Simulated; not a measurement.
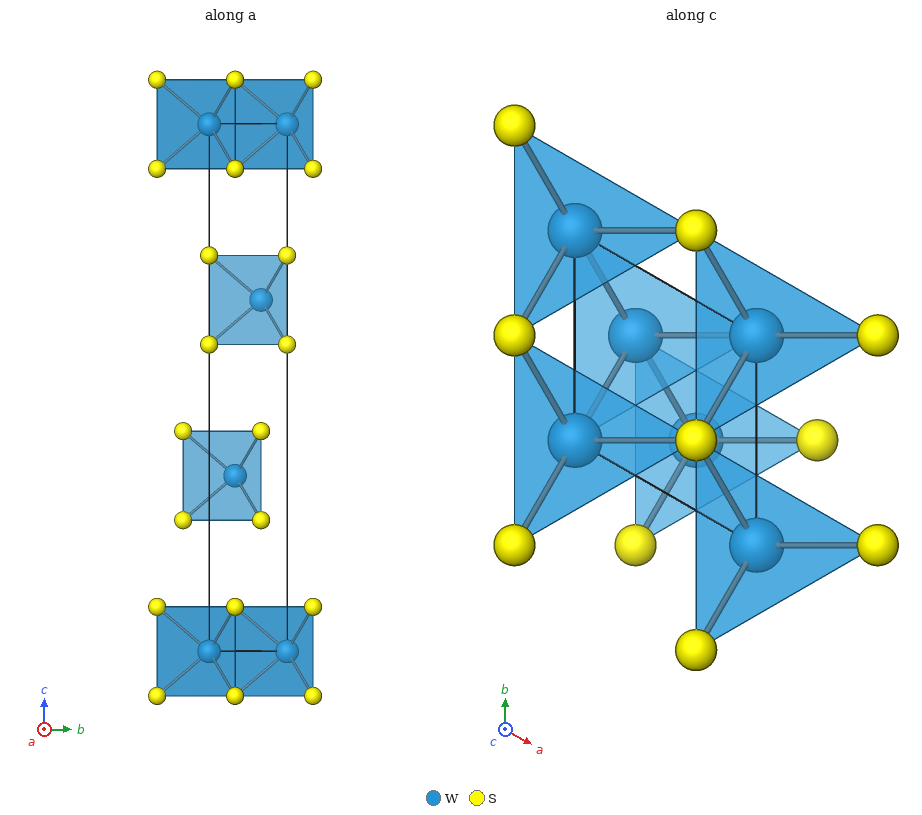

Structure drawing (polyhedral), viewed along the a axis and along the c axis. The frame is the conventional unit cell; atoms at its boundary are shown with their periodic copies. Some atoms of the next cells are drawn as well.

WS2, space group R3m (No. 160), a = 3.16 Å, b = 3.16 Å, c = 18.49 Å, α = 90.00°, β = 90.00°, γ = 120.00°.

Setup: DFT PBEsol+D3(BJ), scalar-relativistic, plane waves, PAW; plane-wave cutoff 420 eV, k-points about 0.19 Å⁻¹ apart, Gaussian smearing of 0.02 eV, no spin polarisation.

Is the electronic structure metallic or gapped?

Answer. A semiconductor at this level, with a gap of 0.98 eV on the k-mesh (the true edges may lie between mesh points, so the gap can be somewhat smaller).

The structure comes from a structure as deposited in the Crystallography Open Database. The atoms were relaxed in a fixed cell with DFT PBEsol+D3(BJ), scalar-relativistic, plane waves, PAW.

Cost: the PBEsol+D3(BJ) relaxation behind this (3 atoms in its input) took 72 s of wall time on one thread of Arm Neoverse V2, with a peak memory of 0.47 GiB. The host was shared with other jobs. The program was a development build.
